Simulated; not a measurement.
# Phonons of Zr

Zirconium (Zr) in the hexagonal space group P6₃/mmc; a = 3.233 Å and c = 5.169 Å. The plot shows phonons computed with PBE by density-functional perturbation theory on 3 × 3 × 2 wavevectors, at the computed lattice constants. The density of states beside it is slightly smoothed.

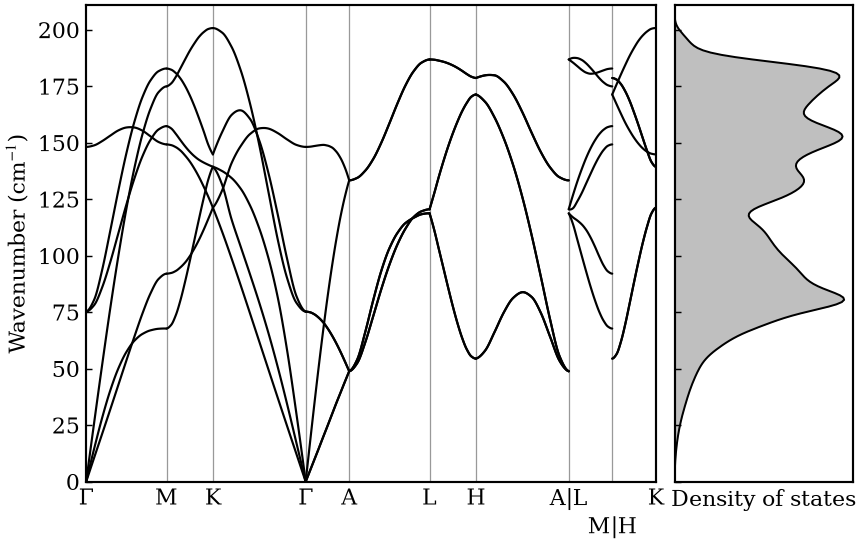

## Questions

1. What is the highest frequency on the path, in cm⁻¹ and in THz?
2. What do the slopes of the acoustic branches at Γ tell?
3. Which of the acoustic branches coincide along a line from Γ?
4. How many atoms does the primitive cell hold, judging by the number of branches?

## Answers

1. 201 cm⁻¹, which is 6.02 THz.
2. Next to Γ, towards M, the slopes of the three acoustic branches are 1.8, 2.5 and 4.4 km/s; these are the speeds of sound in that direction.
3. Along Γ–A, for example, the two lowest branches coincide: they are the transverse acoustic pair, which reaches 48.9 cm⁻¹ at A.
4. Two: there are 6 branches, three for each atom.

The run (DFPT phonons, PBE, Zr, 2 atoms, k-mesh 18×18×10, cutoff 420 eV, q-mesh 3×3×2) took 3.3 min on 4 threads of Arm Neoverse V1, shared host.
